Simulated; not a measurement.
# Mode Grüneisen parameters of BAs

BAs, cubic, space group F4̄3m (No. 216), a = 4.819 Å. Phonons computed with PBE in Quantum ESPRESSO and phonopy by finite displacements in a 3 × 3 × 3 supercell (a plane-wave cutoff of 544 eV and 9 × 9 × 9 k-points for the unit cell).

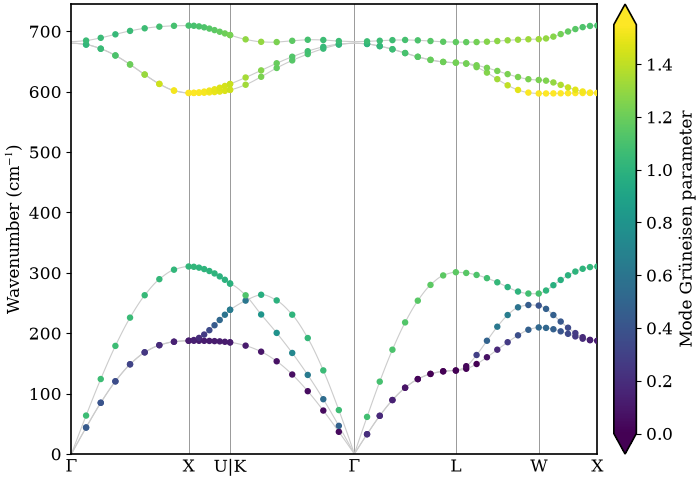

The Grüneisen parameter of a mode, −d ln ω / d ln V, tells how its frequency responds to a change of volume; here it comes from phonons at 98.5 and 101.5 % of the volume. Apart from Γ itself it runs on this path from −0.10 (at L, 138 cm⁻¹) to 1.56 (at W, 597 cm⁻¹).

Wall times in the study that this comes from, which may hold more runs than are used here (PBE, BAs, cutoff 40 Ry), on shared hosts:

| program | run | atoms | k-mesh | supercell | hardware | runs | wall time |
| --- | --- | --- | --- | --- | --- | --- | --- |
| Quantum ESPRESSO's pw.x | SCF | 2 | 6×6×6 | – | 8 MPI ranks of Arm Neoverse V1 | 1 | 1.2 s |
| Quantum ESPRESSO's pw.x | cell relaxation | 2 | 10×10×10 | – | 8 MPI ranks of Arm Neoverse V1 | 1 | 4.9 s |
| Quantum ESPRESSO's pw.x | SCF | 2 | 12×12×12 | – | 8 MPI ranks of Arm Neoverse V1 | 6 | 2.2 to 2.9 s each |
| Quantum ESPRESSO's ph.x | phonons by linear response | 2 | 12×12×12 | – | 8 MPI ranks of Arm Neoverse V1 | 6 | 19 to 29 s each |
| Quantum ESPRESSO's pw.x | SCF | 54 in the unit cell | 3×3×3 | 3×3×3 | 4 MPI ranks of Arm Neoverse V1 | 7 | 14 to 16 min each |

Each time is that of one step. Some steps read the files of earlier runs, which need not all be listed here.

[This study's Quantum ESPRESSO runs used version 7.5.]
